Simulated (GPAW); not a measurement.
## Cost against accuracy in the optics of WS2 (Tungstenite)

Aim: to see which settings the spectrum of WS2 (Tungstenite) depends on, and what each costs. The cell comes from an older database entry, whose edges can differ from later determinations, mostly by under a per cent.

Program: GPAW 26.7.0. Level of theory: DFT, PBE, plane-wave PAW (GPAW data sets), scalar-relativistic, RPA, optical limit. Results are calculated unless marked as measured.

The database entry behind the starting cell differs from later determinations by our own check (an axis about 1.4 % long against later determinations), so it need not match the best structure at ambient conditions.

### 1. Set-up

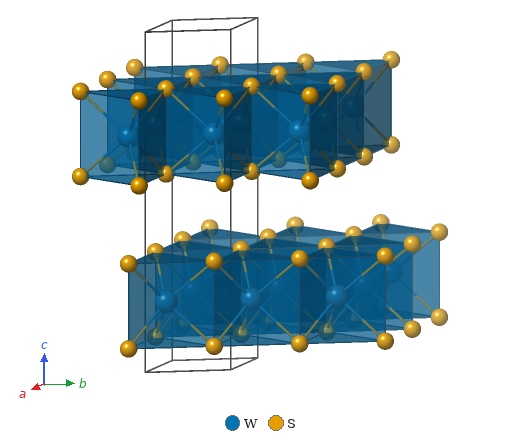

Start, viewed slightly off an axis; tungsten blue, sulfur orange. 3×3×1 cells are drawn. Some periodic images of atoms are drawn too.

Structure file:

```xyz
6
Lattice="3.1800 0.0000 0.0000 -1.5900 2.7540 0.0000 0.0000 0.0000 12.5000" Properties=species:S:1:pos:R:3 pbc="T T T"
W     1.5900    0.9180    9.3750
W     0.0000    1.8360    3.1250
S     1.5900    0.9180    4.6875
S     0.0000    1.8360   10.9375
S     1.5900    0.9180    1.5625
S     0.0000    1.8360    7.8125
```

### 2. Dielectric function, RPA

Transitions between filled and empty bands, summed over the zone, give the optical response, so mesh, band count and broadening shape it.

The induced potential is part of this response.

The input, df.py:

```python
from gpaw.response.df import DielectricFunction

df = DielectricFunction('full.gpw', frequencies={'type': 'nonlinear', 'domega0': 0.03, 'omega2': 8},
                        ecut=70,
                        eta=0.12,
                        nbands=84,
                        txt='df.txt')
for direction in ['x', 'z']:
    df.get_dielectric_function(xc='RPA', direction=direction, filename=f'df_{direction}.csv')
```

The run is started by

```bash
OMP_NUM_THREADS=1 python df.py
```

Numbers of over 12 decimals in the logs are rounded to 6 here.

Output:

```text
Using integrator: PointIntegrator
NonLinearFrequencyDescriptor(from 0.000 to 105.287 eV, 545 points)
Nonperiodic BCs:  [False False False]
Using integrator: PointIntegrator
NonLinearFrequencyDescriptor(from 0.000 to 105.287 eV, 545 points)
Nonperiodic BCs:  [False False False]

Calculating chi0 body with:
    Ground state adapter containing:
    Number of spins: 1
    Number of kpoints: 432
    Number of irreducible kpoints: 50
    Number of completely occupied states: 26
    Number of partially occupied states: 26

    Linear response parametrization:
    q_c: [0.0, 0.0, 0.0]
[...]
Calculating chi0 optical extensions with:
    Ground state adapter containing:
    Number of spins: 1
    Number of kpoints: 432
    Number of irreducible kpoints: 50
    Number of completely occupied states: 26
    Number of partially occupied states: 26

    Linear response parametrization:
    Number of frequency points: 545
    Planewave cutoff: 70.0
    Number of bands: 84
    Number of planewaves: 149
    Broadening (eta): 0.12
Integrating chi0 head and wings.

Symmetries of q_c:
    Direct symmetries (Uq -> q): 12
    Indirect symmetries (TUq -> q): 0
In total 12 allowed symmetries.

50 groups of equivalent kpoints. 88.425926% reduction.

Integral kind: spectral function wings
```

Wall time 1.8 min (1 thread of Arm Neoverse V1, shared host); peak memory 0.83 GiB.

Read-outs, printed or worked out from the files:

```
electronic dielectric constant ε∞, mean over x, y and z (by symmetry where fewer were run) : 9.882
main peak of Im epsilon, first axis                                                        : 3.353 eV
```

The Im ε has structure finer than the step of the table below, so its rows give means over 1 eV, whole bins alone (the curve runs from 0 to 14.0 eV). Peaks (eV: height): E ∥ x 3.3: 16.6, 4.7: 13.3; E ∥ z 3.3: 3.31, 10.0: 6.22, 11.6: 8.15.

Values under the direct gap are tails of Lorentzian lines. Table of Im ε by photon energy; means over each step:

```csv
photon energy (eV),E ∥ x,E ∥ z
1,0.351,0.0439
2,4.20,0.312
3,14.2,2.78
4,13.3,2.24
5,11.1,1.95
6,8.24,2.10
7,6.38,2.53
8,4.33,3.24
9,3.84,4.42
10,3.45,5.76
11,3.39,5.88
12,2.80,6.12
13,2.21,3.01
```

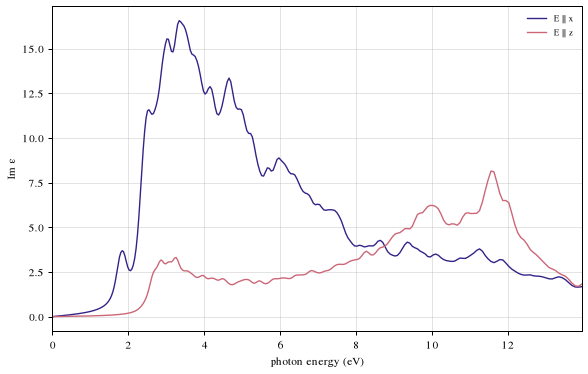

Im ε against photon energy.

### 3. Scissors of 0.25 eV

A scissors shift moves all empty bands up rigidly, as a cheap stand-in for the quasiparticle correction.

Edit df.py of step 2 so:

```diff
@@ -6,2 +6,3 @@
                         nbands=84,
+                        eshift=0.25,
                         txt='df.txt')
```

The run is started by

```bash
OMP_NUM_THREADS=1 python df.py
```

Output:

```text
Using integrator: PointIntegrator
NonLinearFrequencyDescriptor(from 0.000 to 105.287 eV, 545 points)
Nonperiodic BCs:  [False False False]
Using integrator: PointIntegrator
NonLinearFrequencyDescriptor(from 0.000 to 105.287 eV, 545 points)
Nonperiodic BCs:  [False False False]

Calculating chi0 body with:
    Ground state adapter containing:
    Number of spins: 1
    Number of kpoints: 432
    Number of irreducible kpoints: 50
    Number of completely occupied states: 26
    Number of partially occupied states: 26

    Linear response parametrization:
    q_c: [0.0, 0.0, 0.0]
[...]
Calculating chi0 optical extensions with:
    Ground state adapter containing:
    Number of spins: 1
    Number of kpoints: 432
    Number of irreducible kpoints: 50
    Number of completely occupied states: 26
    Number of partially occupied states: 26

    Linear response parametrization:
    Number of frequency points: 545
    Planewave cutoff: 70.0
    Number of bands: 84
    Number of planewaves: 149
    Broadening (eta): 0.12
Integrating chi0 head and wings.

Symmetries of q_c:
    Direct symmetries (Uq -> q): 12
    Indirect symmetries (TUq -> q): 0
In total 12 allowed symmetries.

50 groups of equivalent kpoints. 88.425926% reduction.

Integral kind: spectral function wings
```

The job ended after 1.8 min (1 thread; peak memory 0.83 GiB).

Read-outs, printed or worked out from the files:

```
electronic dielectric constant ε∞, mean over x, y and z (by symmetry where fewer were run) : 9.400
main peak of Im epsilon, first axis                                                        : 3.604 eV
```

The runs together, line E ∥ x. Table of Im ε, E ∥ x by photon energy; read off at these points:

```csv
photon energy (eV),base run,scissors of 0.25 eV
0.0,0,0
1.0,0.290,0.210
2.0,2.72,3.14
3.0,15.4,12.0
3.3,16.3,15.6
3.6,15.2,16.6
4.0,12.5,14.6
4.7,13.2,11.6
5.0,11.5,12.6
6.0,8.81,8.21
7.0,6.28,6.82
8.0,3.95,4.58
9.0,3.41,3.98
10.0,3.41,3.59
11.0,3.41,3.28
12.0,2.87,3.15
13.0,2.17,2.27
```

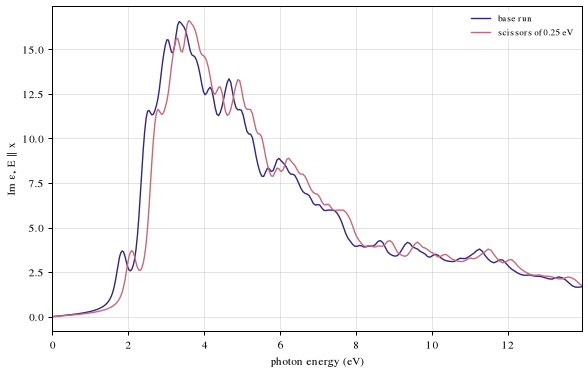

Im ε, E ∥ x against photon energy.

ε∞ goes from 9.88 to 9.40 and the main peak goes from 3.35 to 3.60 eV, at about the same cost.

### 4. Scissors of 0.5 eV

The gap is opened by hand; the transitions move up and the static response falls.

Edit df.py of step 3 so:

```diff
@@ -6,3 +6,3 @@
                         nbands=84,
-                        eshift=0.25,
+                        eshift=0.5,
                         txt='df.txt')
```

The run is started by

```bash
OMP_NUM_THREADS=1 python df.py
```

Output:

```text
Using integrator: PointIntegrator
NonLinearFrequencyDescriptor(from 0.000 to 105.287 eV, 545 points)
Nonperiodic BCs:  [False False False]
Using integrator: PointIntegrator
NonLinearFrequencyDescriptor(from 0.000 to 105.287 eV, 545 points)
Nonperiodic BCs:  [False False False]

Calculating chi0 body with:
    Ground state adapter containing:
    Number of spins: 1
    Number of kpoints: 432
    Number of irreducible kpoints: 50
    Number of completely occupied states: 26
    Number of partially occupied states: 26

    Linear response parametrization:
    q_c: [0.0, 0.0, 0.0]
[...]
Calculating chi0 optical extensions with:
    Ground state adapter containing:
    Number of spins: 1
    Number of kpoints: 432
    Number of irreducible kpoints: 50
    Number of completely occupied states: 26
    Number of partially occupied states: 26

    Linear response parametrization:
    Number of frequency points: 545
    Planewave cutoff: 70.0
    Number of bands: 84
    Number of planewaves: 149
    Broadening (eta): 0.12
Integrating chi0 head and wings.

Symmetries of q_c:
    Direct symmetries (Uq -> q): 12
    Indirect symmetries (TUq -> q): 0
In total 12 allowed symmetries.

50 groups of equivalent kpoints. 88.425926% reduction.

Integral kind: spectral function wings
```

Elapsed: 1.8 min, on 1 thread; peak memory 0.83 GiB.

Read-outs, printed or worked out from the files:

| Property | Result |
| --- | --- |
| electronic dielectric constant ε∞, mean over x, y and z (by symmetry where fewer were run) | 8.978 |
| main peak of Im epsilon, first axis | 3.857 eV |

The runs together, line E ∥ x. Im ε, E ∥ x against photon energy; read off at these points:

```csv
photon energy (eV),base run,scissors of 0.5 eV
0.0,0,0
1.0,0.290,0.160
2.0,2.72,0.954
3.0,15.4,11.5
3.3,16.3,12.5
3.8,14.4,16.4
4.0,12.5,16.2
4.7,13.2,12.8
5.0,11.5,12.1
6.0,8.81,7.99
7.0,6.28,7.44
8.0,3.95,5.80
9.0,3.41,4.04
10.0,3.41,3.93
11.0,3.41,3.10
12.0,2.87,3.20
13.0,2.17,2.33
```

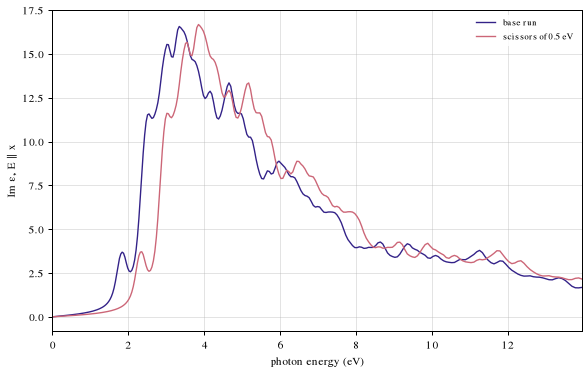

Im ε, E ∥ x against photon energy.

ε∞ goes from 9.88 to 8.98 and the main peak goes from 3.35 to 3.86 eV, at about the same cost.

### 5. Scissors of 0.75 eV

Edit df.py of step 4 so:

```diff
@@ -6,3 +6,3 @@
                         nbands=84,
-                        eshift=0.5,
+                        eshift=0.75,
                         txt='df.txt')
```

The run is started by

```bash
OMP_NUM_THREADS=1 python df.py
```

Output:

```text
Using integrator: PointIntegrator
NonLinearFrequencyDescriptor(from 0.000 to 105.287 eV, 545 points)
Nonperiodic BCs:  [False False False]
Using integrator: PointIntegrator
NonLinearFrequencyDescriptor(from 0.000 to 105.287 eV, 545 points)
Nonperiodic BCs:  [False False False]

Calculating chi0 body with:
    Ground state adapter containing:
    Number of spins: 1
    Number of kpoints: 432
    Number of irreducible kpoints: 50
    Number of completely occupied states: 26
    Number of partially occupied states: 26

    Linear response parametrization:
    q_c: [0.0, 0.0, 0.0]
[...]
Calculating chi0 optical extensions with:
    Ground state adapter containing:
    Number of spins: 1
    Number of kpoints: 432
    Number of irreducible kpoints: 50
    Number of completely occupied states: 26
    Number of partially occupied states: 26

    Linear response parametrization:
    Number of frequency points: 545
    Planewave cutoff: 70.0
    Number of bands: 84
    Number of planewaves: 149
    Broadening (eta): 0.12
Integrating chi0 head and wings.

Symmetries of q_c:
    Direct symmetries (Uq -> q): 12
    Indirect symmetries (TUq -> q): 0
In total 12 allowed symmetries.

50 groups of equivalent kpoints. 88.425926% reduction.

Integral kind: spectral function wings
```

Wall time 1.7 min (1 thread); peak memory 0.83 GiB.

This step gave:

| Quantity | Value |
| --- | --- |
| electronic dielectric constant ε∞, mean over x, y and z (by symmetry where fewer were run) | 8.604 |
| main peak of Im epsilon, first axis | 4.111 eV |

The runs together, line E ∥ x. Im ε, E ∥ x against photon energy; read off at these points:

```csv
photon energy (eV),base run,scissors of 0.75 eV
0.0,0,0
1.0,0.290,0.127
2.0,2.72,0.508
3.0,15.4,4.83
3.3,16.3,11.6
4.0,12.5,15.7
4.7,13.2,13.0
5.0,11.5,12.3
6.0,8.81,10.1
7.0,6.28,8.09
8.0,3.95,5.98
9.0,3.41,3.92
10.0,3.41,3.91
11.0,3.41,3.28
12.0,2.87,3.77
13.0,2.17,2.46
```

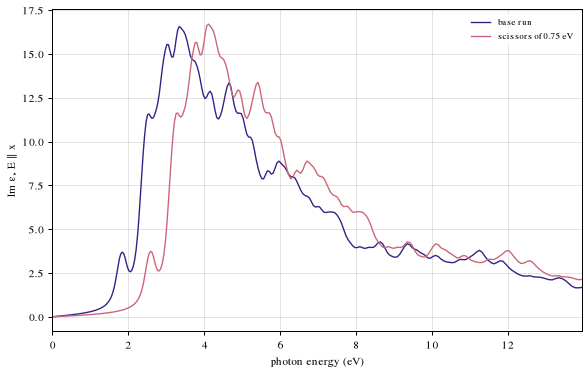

Im ε, E ∥ x, plotted against photon energy.

ε∞ goes from 9.88 to 8.60 and the main peak goes from 3.35 to 4.11 eV, at about the same cost.

### 6. Scissors of 1 eV

Edit df.py of step 5 so:

```diff
@@ -6,3 +6,3 @@
                         nbands=84,
-                        eshift=0.75,
+                        eshift=1,
                         txt='df.txt')
```

The run is started by

```bash
OMP_NUM_THREADS=1 python df.py
```

Output:

```text
Using integrator: PointIntegrator
NonLinearFrequencyDescriptor(from 0.000 to 105.287 eV, 545 points)
Nonperiodic BCs:  [False False False]
Using integrator: PointIntegrator
NonLinearFrequencyDescriptor(from 0.000 to 105.287 eV, 545 points)
Nonperiodic BCs:  [False False False]

Calculating chi0 body with:
    Ground state adapter containing:
    Number of spins: 1
    Number of kpoints: 432
    Number of irreducible kpoints: 50
    Number of completely occupied states: 26
    Number of partially occupied states: 26

    Linear response parametrization:
    q_c: [0.0, 0.0, 0.0]
[...]
Calculating chi0 optical extensions with:
    Ground state adapter containing:
    Number of spins: 1
    Number of kpoints: 432
    Number of irreducible kpoints: 50
    Number of completely occupied states: 26
    Number of partially occupied states: 26

    Linear response parametrization:
    Number of frequency points: 545
    Planewave cutoff: 70.0
    Number of bands: 84
    Number of planewaves: 149
    Broadening (eta): 0.12
Integrating chi0 head and wings.

Symmetries of q_c:
    Direct symmetries (Uq -> q): 12
    Indirect symmetries (TUq -> q): 0
In total 12 allowed symmetries.

50 groups of equivalent kpoints. 88.425926% reduction.

Integral kind: spectral function wings
```

Elapsed: 1.8 min, on 1 thread; peak memory 0.83 GiB.

Numbers from this step:

- electronic dielectric constant ε∞, mean over x, y and z (by symmetry where fewer were run): 8.269
- main peak of Im epsilon, first axis: 4.354 eV

The runs together, line E ∥ x. The Im ε, E ∥ x by photon energy; read off at these points:

```csv
photon energy (eV),base run,scissors of 1 eV
0.0,0,0
1.0,0.290,0.103
2.0,2.72,0.344
3.0,15.4,2.77
3.3,16.3,6.28
4.0,12.5,15.5
4.3,11.6,16.5
4.7,13.2,14.8
5.0,11.5,12.7
6.0,8.81,11.5
7.0,6.28,8.85
8.0,3.95,6.31
9.0,3.41,3.96
10.0,3.41,3.42
11.0,3.41,3.41
12.0,2.87,3.41
13.0,2.17,2.88
```

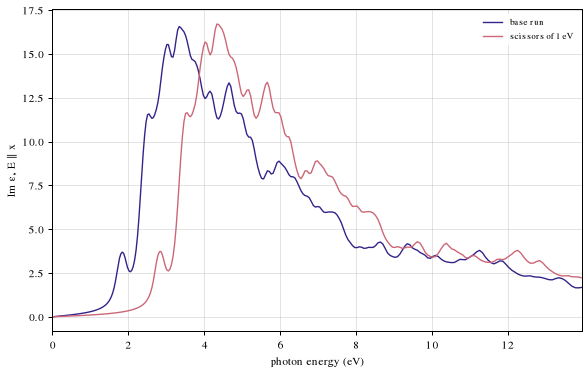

Im ε, E ∥ x, plotted against photon energy.

ε∞ goes from 9.88 to 8.27 and the main peak goes from 3.35 to 4.35 eV, at about the same cost.

### 7. Scissors of 1.5 eV

Edit df.py of step 6 so:

```diff
@@ -6,3 +6,3 @@
                         nbands=84,
-                        eshift=1,
+                        eshift=1.5,
                         txt='df.txt')
```

The run is started by

```bash
OMP_NUM_THREADS=1 python df.py
```

Output:

```text
Using integrator: PointIntegrator
NonLinearFrequencyDescriptor(from 0.000 to 105.287 eV, 545 points)
Nonperiodic BCs:  [False False False]
Using integrator: PointIntegrator
NonLinearFrequencyDescriptor(from 0.000 to 105.287 eV, 545 points)
Nonperiodic BCs:  [False False False]

Calculating chi0 body with:
    Ground state adapter containing:
    Number of spins: 1
    Number of kpoints: 432
    Number of irreducible kpoints: 50
    Number of completely occupied states: 26
    Number of partially occupied states: 26

    Linear response parametrization:
    q_c: [0.0, 0.0, 0.0]
[...]
Calculating chi0 optical extensions with:
    Ground state adapter containing:
    Number of spins: 1
    Number of kpoints: 432
    Number of irreducible kpoints: 50
    Number of completely occupied states: 26
    Number of partially occupied states: 26

    Linear response parametrization:
    Number of frequency points: 545
    Planewave cutoff: 70.0
    Number of bands: 84
    Number of planewaves: 149
    Broadening (eta): 0.12
Integrating chi0 head and wings.

Symmetries of q_c:
    Direct symmetries (Uq -> q): 12
    Indirect symmetries (TUq -> q): 0
In total 12 allowed symmetries.

50 groups of equivalent kpoints. 88.425926% reduction.

Integral kind: spectral function wings
```

The job ended after 1.9 min (1 thread; peak memory 0.83 GiB).

Numbers from this step:

```
electronic dielectric constant ε∞, mean over x, y and z (by symmetry where fewer were run) : 7.693
main peak of Im epsilon, first axis                                                        : 4.857 eV
```

The runs together, line E ∥ x. The Im ε, E ∥ x by photon energy; read off at these points:

```csv
photon energy (eV),base run,scissors of 1.5 eV
0.0,0,0
1.0,0.290,0.0715
2.0,2.72,0.201
3.0,15.4,0.986
3.3,16.3,3.62
4.0,12.5,11.5
4.7,13.2,15.2
4.8,12.0,16.5
5.0,11.5,16.3
6.0,8.81,12.2
7.0,6.28,8.03
8.0,3.95,7.47
9.0,3.41,5.81
10.0,3.41,4.06
11.0,3.41,3.93
12.0,2.87,3.11
13.0,2.17,3.20
```

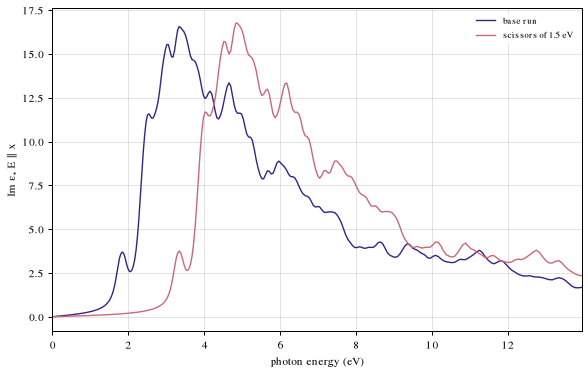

Im ε, E ∥ x, plotted against photon energy.

ε∞ goes from 9.88 to 7.69 and the main peak goes from 3.35 to 4.86 eV, at about the same cost.

### 8. Runs side by side

Times are for 1 thread of Arm Neoverse V1, shared host. The series side by side:

```csv
no.,run,"electronic dielectric constant ε∞, mean over x, y and z (by symmetry where fewer were run)","main peak of Im epsilon, first axis (eV)",time,memory (GiB)
1,"dielectric function, RPA",9.882,3.353,1.8 min,0.83
2,scissors of 0.25 eV,9.400,3.604,1.8 min,0.83
3,scissors of 0.5 eV,8.978,3.857,1.8 min,0.83
4,scissors of 0.75 eV,8.604,4.111,1.7 min,0.83
5,scissors of 1 eV,8.269,4.354,1.8 min,0.83
6,scissors of 1.5 eV,7.693,4.857,1.9 min,0.83
```

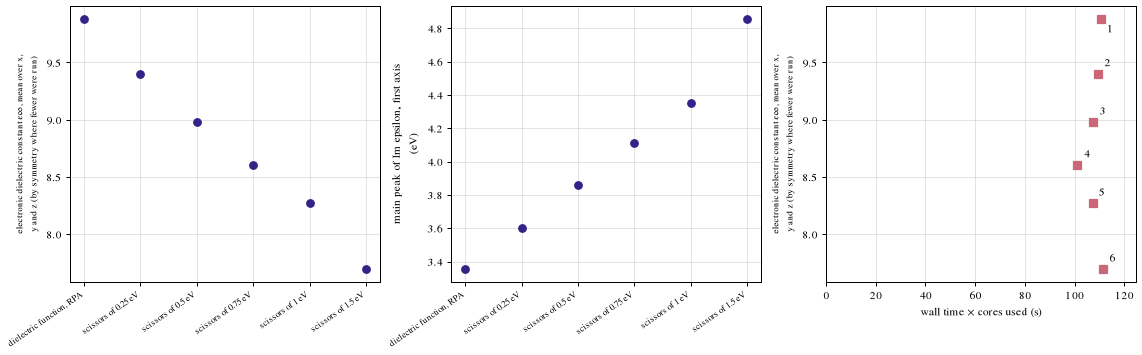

The series as plots; the last panel sets the first result against cost, with the runs numbered as in the table.

### 9. What came out

* electronic dielectric constant ε∞, mean over x, y and z (by symmetry where fewer were run) (RPA): 9.88
* main peak of Im epsilon, first axis: 3.35 eV

**Reading.** ε∞ moves most in “scissors of 1.5 eV” (-22 %), “scissors of 1 eV” (-16 %) and “scissors of 0.75 eV” (-13 %). Local fields change the static value along x from 13.11 to 12.26 (-6 %). Across the runs of step 8 the electronic dielectric constant ε∞, mean over x, y and z (by symmetry where fewer were run) runs from 7.69 (scissors of 1.5 eV) to 9.88 (dielectric function, RPA). Excitons and phonon-assisted transitions are missing; PBE gaps are as a rule too small, which pulls the onset down and ε∞ up. Spin-orbit coupling is left out although heavy atoms are present. The sum runs over mesh points, so small or evenly spaced maxima can still be ripples of the mesh. In this version of GPAW the matrix elements of the optical limit are incomplete, which can lower ε − 1 by up to a tenth where first-row anions or d states rule, and shift it by more in d metals.

[Machine, clock and banner lines and Python warnings are left out of the logs.]

[Logs are printed without paths, hosts, clocks, repeated set-up lines and the standing remarks that a program may print on its own settings, such as how far it seeks lower states.]

[Hosts, paths, dates, database ids (printed as entryN), source tags and the programs' standing remarks are cut or masked in the printed files.]
